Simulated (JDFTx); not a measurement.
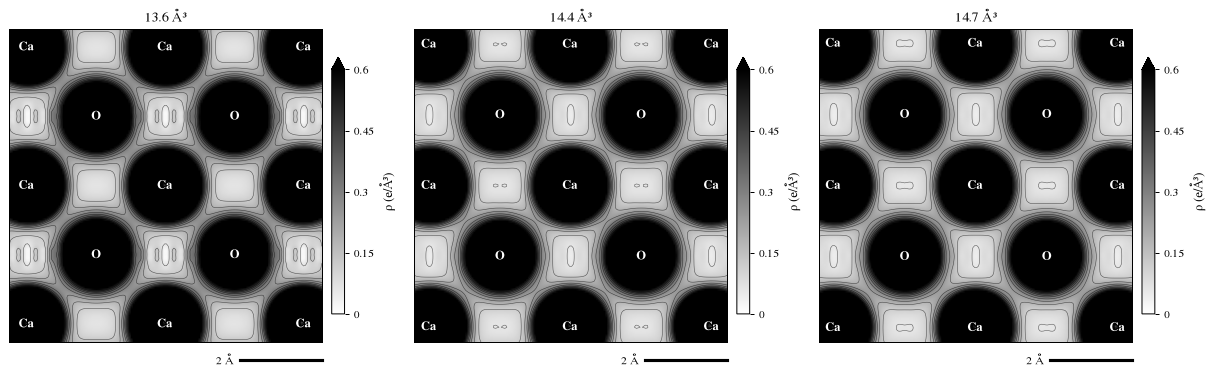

CaO. The valence charge density (pseudo) of cells scaled evenly to different volumes (given per atom above each panel), on the (101) plane of each (indices in the axes of the cell below), at one length scale and on one colour scale.

A structure from a database of computed crystals, not necessarily the ambient phase.

Method: Kohn-Sham DFT of a periodic cell, RPBE, PseudoDojo-SR-PBE-0.5-standard (JDFTx 1.7.0 (patched build)).

The density is the valence pseudo-density of a pseudopotential calculation; it isn't the true density close to the nuclei.

The largest cell:

```xyz
2
Lattice="0.0000 2.4507 2.4507 2.4507 0.0000 2.4507 2.4507 2.4507 0.0000" Properties=species:S:1:pos:R:3 pbc="T T T"
Ca    0.0000    0.0000    0.0000
O     2.4507    2.4507    2.4507
```

| volume (Å³/atom) | Ca–O contact in the plane (Å) | ρ at its midpoint (e/Å³) | pressure (GPa) | gap on the mesh (eV) | 
| --- | --- | --- | --- | --- |
| 13.61 | 2.387 | 0.261 | 7.2 | 3.77 | 
| 14.16 | 2.419 | ? | ? | ? | 
| 14.44 | 2.435 | 0.235 | 0.6 | 3.78 | 
| 14.72 | 2.451 | 0.227 | −1.2 | 3.77 | 

### What values belong in the row with question marks?

Over the known rows ln ρ falls by 2.18 per Å of Ca–O distance (a least-squares line), which gives 0.243 e/Å³ at 2.419 Å; the calculation gives 0.243 e/Å³. For the pressure, a straight line in volume between the neighbouring rows gives 2.8 GPa; the calculation gives 2.6. For the gap on the mesh, a straight line in volume between the neighbouring rows gives 3.78 eV; the calculation gives 3.78.

Timing: 3 timed runs behind this (RPBE equation of state; inputs of 2 atoms) took 1.8 min of wall time each, on one thread of Arm Neoverse V1. Launch command: `jdftx -c 1 -i CaO.in -o CaO.out`. The hosts were shared with other jobs.
